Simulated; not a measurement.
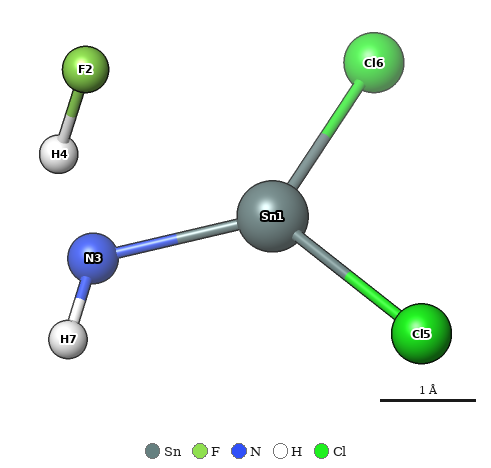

The structure as given in the input (ball-and-stick view, seen at a tilt; atoms are numbered from 1 in the order of the input). Sticks mark near contacts. Bond lengths as drawn: Cl–Sn 2.28 to 2.33 Å, F–H 1.16 Å, H–N 1.02 Å and N–Sn 1.96 Å.

**Geometry relaxation of SnNH$_{2}$Cl$_{2}$F**

System: SnNH$_{2}$Cl$_{2}$F.
Method: RKS PBE0-D4/def2-SVP.

The input holds or restrains some coordinates. Figures and captions count atoms from 1; the log counts them from 0 in places.

**What the program printed**
```
Functional definition: PBE0
  name "PBE0"
  cite "Adamo & Barone, J. Chem. Phys. 110, 6158 (1999) doi:10.1063/1.478522"
  cite "Perdew, Burke & Ernzerhof, Phys. Rev. Lett. 77, 3865 (1996) doi:10.1103/PhysRevLett.77.3865"
  parent pbe
  parameter a = 0.25
  parameter kappa = 0.804
  parameter beta = 0.06672455060314922
  exchange = (1 - a)*pbe_x(kappa = kappa, mu = beta*pi^2/3) + a*exact_x
  correlation = pbe_c(beta = beta)
1121 factors; integrals over basis functions are off by at most 2.5e-4 eV
mean field evaluation 1: about -35084.0643 eV, gradient 6.3e1 eV
mean field evaluation 2: about -35008.8536 eV, gradient 1.5e2 eV
mean field evaluation 4: about -35092.2160 eV, gradient 2.0e1 eV
mean field evaluation 8: about -35093.0270 eV, gradient 7.0e-1 eV
mean field evaluation 16: about -35093.0718 eV, gradient 1.5e-4 eV
mean field -35093.07179981 eV, -1289.6466017047 hartree, gradient 3.6e-5 eV, S^2 0.000000; 0 other end points of the search recorded, 0 dependent functions left out
the calculation of the forces begins
reference -35093.07182654 eV, -1289.6466026868 hartree; 37, 37 occupied and 63, 63 virtual orbitals, 1121 factors
relax step   1: F+E_penalty+E_count = -35093.24566065 eV  Δ(F+E_penalty+E_count) = +0.000e0 eV  max|allowed force component| = 6.672e-1 eV/Å  Δτ_max = 0.0000 Å  (30 SCF iters, accepted)
  distance F 1 - H 3 held at 1.158922 Å   reaction = +1.1137e0 eV/Å
  distance Sn 0 - F 1 held at 2.738581 Å   reaction = +9.8056e-1 eV/Å
  distance N 2 - H 3 held at 1.364689 Å   reaction = +2.2513e-1 eV/Å
these checks for a lower state are left out or cut short: starts, cluster_reference, orbital_swaps, neighbouring_geometries, increment
1121 factors; integrals over basis functions are off by at most 2.4e-4 eV
mean field -35093.10512704 eV, -1289.6478264578 hartree, gradient 1.6e-5 eV, S^2 0.000000; 0 other end points of the search recorded, 0 dependent functions left out
the calculation of the forces begins
reference -35093.10515365 eV, -1289.6478274357 hartree; 37, 37 occupied and 63, 63 virtual orbitals, 1121 factors
relax step   2: F+E_penalty+E_count = -35093.27932183 eV  Δ(F+E_penalty+E_count) = -3.366e-2 eV  max|allowed force component| = 2.634e-1 eV/Å  Δτ_max = 0.0623 Å  (35 SCF iters, accepted)
  distance F 1 - H 3 held at 1.158922 Å   reaction = +1.2262e0 eV/Å
  distance Sn 0 - F 1 held at 2.738581 Å   reaction = +8.7265e-1 eV/Å
  distance N 2 - H 3 held at 1.364689 Å   reaction = +6.5022e-2 eV/Å
these checks for a lower state are left out or cut short: starts, cluster_reference, orbital_swaps, neighbouring_geometries, increment
1121 factors; integrals over basis functions are off by at most 2.4e-4 eV
mean field evaluation 32: about -35093.1121 eV, gradient 1.4e-5 eV
mean field -35093.11209344 eV, -1289.6480824682 hartree, gradient 1.3e-5 eV, S^2 0.000000; 0 other end points of the search recorded, 0 dependent functions left out
the calculation of the forces begins
reference -35093.11212006 eV, -1289.6480834466 hartree; 37, 37 occupied and 63, 63 virtual orbitals, 1121 factors
relax step   3: F+E_penalty+E_count = -35093.28619575 eV  Δ(F+E_penalty+E_count) = -6.874e-3 eV  max|allowed force component| = 6.942e-2 eV/Å  Δτ_max = 0.0245 Å  (34 SCF iters, accepted)
  distance F 1 - H 3 held at 1.158922 Å   reaction = +1.1813e0 eV/Å
  distance Sn 0 - F 1 held at 2.738581 Å   reaction = +9.3581e-1 eV/Å
  distance N 2 - H 3 held at 1.364689 Å   reaction = +6.5321e-2 eV/Å
these checks for a lower state are left out or cut short: starts, cluster_reference, orbital_swaps, neighbouring_geometries, increment
1121 factors; integrals over basis functions are off by at most 2.4e-4 eV
mean field -35093.11296097 eV, -1289.6481143493 hartree, gradient 9.0e-6 eV, S^2 0.000000; 0 other end points of the search recorded, 0 dependent functions left out
the calculation of the forces begins
reference -35093.11298758 eV, -1289.6481153273 hartree; 37, 37 occupied and 63, 63 virtual orbitals, 1121 factors
relax step   4: F+E_penalty+E_count = -35093.28706316 eV  Δ(F+E_penalty+E_count) = -8.674e-4 eV  max|allowed force component| = 3.650e-2 eV/Å  Δτ_max = 0.0122 Å  (28 SCF iters, accepted)
  distance F 1 - H 3 held at 1.158922 Å   reaction = +1.1765e0 eV/Å
  distance Sn 0 - F 1 held at 2.738581 Å   reaction = +9.6221e-1 eV/Å
  distance N 2 - H 3 held at 1.364689 Å   reaction = +5.4873e-2 eV/Å
```

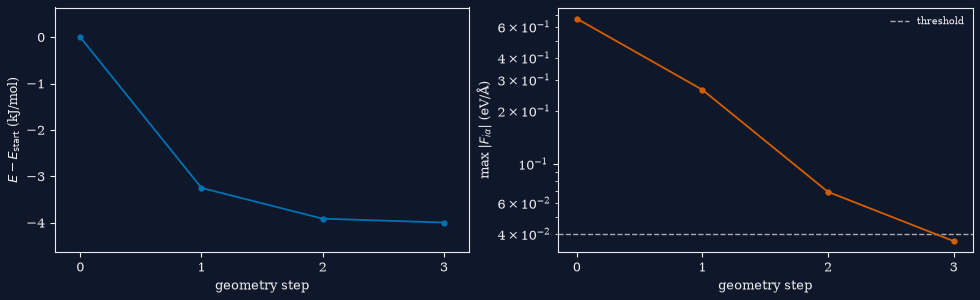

Progress of the restrained relaxation, step by step (the first geometry is step 0 here and step 1 in the log).

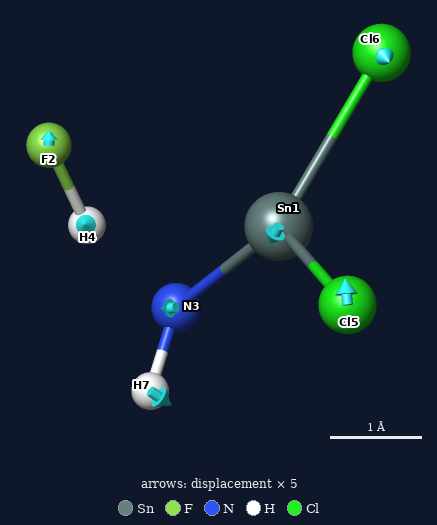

The starting structure with the displacements as teal arrows, magnified 5 times (ball-and-stick view, seen at a tilt). The two geometries are laid on each other by the best rigid fit. After 3 geometry steps the energy has fallen by 3.99 kJ/mol. The largest force component goes from 0.67 to 0.037 eV/Å. The atom that moves furthest after the best rigid fit is H7 (0.063 Å). By element the largest moves are H 0.063 Å, Cl 0.060 Å, Sn 0.053 Å, N 0.045 Å, F 0.034 Å. Distances before and after: Sn1–Cl6 2.284 → 2.304 Å, Sn1–N3 1.964 → 1.956 Å, N3–H7 1.021 → 1.029 Å, Sn1–Cl5 2.335 → 2.327 Å. Among the angles that change: Cl5–Sn1–Cl6 109.6° → 105.7°, Sn1–N3–H7 111.3° → 108.1°, N3–Sn1–Cl5 127.3° → 130.4°. (Atoms are counted from 1 in the order of the input.)

```
1121 factors; integrals over basis functions are off by at most 2.4e-4 eV
mean field -35093.11296097 eV, -1289.6481143493 hartree, gradient 9.0e-6 eV, S^2 0.000000; 1 other end points of the search recorded, 0 dependent functions left out
the calculation of the forces begins
reference -35093.11298758 eV, -1289.6481153273 hartree; 37, 37 occupied and 63, 63 virtual orbitals, 1121 factors
Total energy: -35093.28708977 eV, -1289.6545134647 hartree
Atom 0 at    -0.489869     0.299500     0.563414 Å, force     0.692408    -0.600996    -0.268941 eV/Å
Atom 1 at     1.509563    -1.393490    -0.234007 Å, force    -1.389457     1.167019    -0.478939 eV/Å
Atom 2 at    -0.178507     0.009297    -1.345220 Å, force     0.061500    -0.021640    -0.022297 eV/Å
Atom 3 at     0.838288    -0.829578    -0.991960 Å, force     0.643063    -0.528612     0.766309 eV/Å
Atom 4 at    -0.152912     2.191054     1.876490 Å, force     0.011678    -0.002745     0.002555 eV/Å
Atom 5 at    -1.663359    -1.175576     1.887704 Å, force     0.002286     0.000667    -0.002038 eV/Å
Atom 6 at     0.136697     0.898692    -1.756322 Å, force    -0.021478    -0.013694     0.003351 eV/Å
Dipole moment:    -0.393921     0.653900     0.049553 e Å
```

**Trajectory as extended XYZ (Å, eV, eV/Å), 4 frames, from step=1 to step=4**
```
7
Properties=species:S:1:pos:R:3:forces:R:3 step=1 energy=-35093.24566
Sn   -0.4906    0.2898    0.6156    1.0581  -0.2467  -0.9798
F     1.5060   -1.3689   -0.2574   -1.2467   0.8469  -0.4372
N    -0.1930    0.0308   -1.3086   -0.1232  -0.4744   0.0620
H     0.8081   -0.8522   -1.0249    0.5138  -0.2365   1.0381
Cl   -0.1566    2.2441    1.8482   -0.0456  -0.1308   0.0497
Cl   -1.6652   -1.2158    1.8682   -0.1438  -0.1452   0.2245
H     0.1912    0.8721   -1.7410   -0.0126   0.3866   0.0427
7
Properties=species:S:1:pos:R:3:forces:R:3 step=2 energy=-35093.27932
Sn   -0.4678    0.3017    0.5632    0.4930  -0.5880   0.0054
F     1.5013   -1.4208   -0.2465   -1.3865   1.3199  -0.4259
N    -0.1873    0.0092   -1.3423    0.2250   0.0735  -0.1008
H     0.8343   -0.8194   -0.9789    0.6491  -0.7362   0.5825
Cl   -0.1709    2.2072    1.8689    0.0286  -0.0342  -0.0119
Cl   -1.6506   -1.1791    1.8765    0.0293   0.0261   0.0004
H     0.1408    0.9011   -1.7408   -0.0386  -0.0611  -0.0496
7
Properties=species:S:1:pos:R:3:forces:R:3 step=3 energy=-35093.28620
Sn   -0.4830    0.2995    0.5664    0.6546  -0.5873  -0.2355
F     1.5084   -1.3979   -0.2415   -1.3866   1.1661  -0.4644
N    -0.1818    0.0115   -1.3426    0.0939  -0.0220  -0.0527
H     0.8326   -0.8323   -0.9941    0.6466  -0.5369   0.7483
Cl   -0.1632    2.1974    1.8749    0.0178  -0.0073   0.0030
Cl   -1.6596   -1.1759    1.8881    0.0093   0.0030  -0.0025
H     0.1465    0.8976   -1.7511   -0.0357  -0.0155   0.0038
7
Properties=species:S:1:pos:R:3:forces:R:3 step=4 energy=-35093.28706
Sn   -0.4899    0.2995    0.5634    0.6924  -0.6010  -0.2689
F     1.5096   -1.3935   -0.2340   -1.3895   1.1670  -0.4789
N    -0.1785    0.0093   -1.3452    0.0615  -0.0216  -0.0223
H     0.8383   -0.8296   -0.9920    0.6431  -0.5286   0.7663
Cl   -0.1529    2.1911    1.8765    0.0117  -0.0027   0.0026
Cl   -1.6634   -1.1756    1.8877    0.0023   0.0007  -0.0020
H     0.1367    0.8987   -1.7563   -0.0215  -0.0137   0.0034
```

This output came from the following input.

**Input**
```yaml
crystal:
  periodic: [false, false, false]
  atoms:
    - {symbol: Sn, position_ang: [-0.490600, 0.289800, 0.615600]}
    - {symbol: F, position_ang: [1.506000, -1.368900, -0.257400]}
    - {symbol: N, position_ang: [-0.193000, 0.030800, -1.308600]}
    - {symbol: H, position_ang: [0.808100, -0.852200, -1.024900]}
    - {symbol: Cl, position_ang: [-0.156600, 2.244100, 1.848200]}
    - {symbol: Cl, position_ang: [-1.665200, -1.215800, 1.868200]}
    - {symbol: H, position_ang: [0.191200, 0.872100, -1.741000]}
basis:
  gaussian: {orbitals: def2-SVP}
hamiltonian: {xc: pbe0, dispersion: d4}
relax: {f_tol: 0.04, max_steps: 150, escape_saddle: false, constraints: [{distance: [1, 3]}, {distance: [0, 1]}, {distance: [2, 3]}]}
```

Command:
```bash
dft run in.yaml --threads 8 --pin off --events-out ev --progress --plain --max-ram 19148MiB
```

**Key numbers**

| quantity | value |
| --- | --- |
| outcome | converged under the restraints of the input |
| total energy | −35093.2871 eV |
| mean-field energy | −35093.1130 eV |
| dispersion energy | −0.1741 eV |
| SCF solution under orbital rotations | stable |
| largest force (length of the vector) at the end, held atoms and coordinates included | 1.877 eV/Å |
| dipole moment | 3.67 D |
| hardware | 8 threads of Arm Neoverse V1, 23 GiB of memory available, shared host |
| wall time | 5.5 s (CPU time 35 s) |
| peak memory | 0.26 GiB |
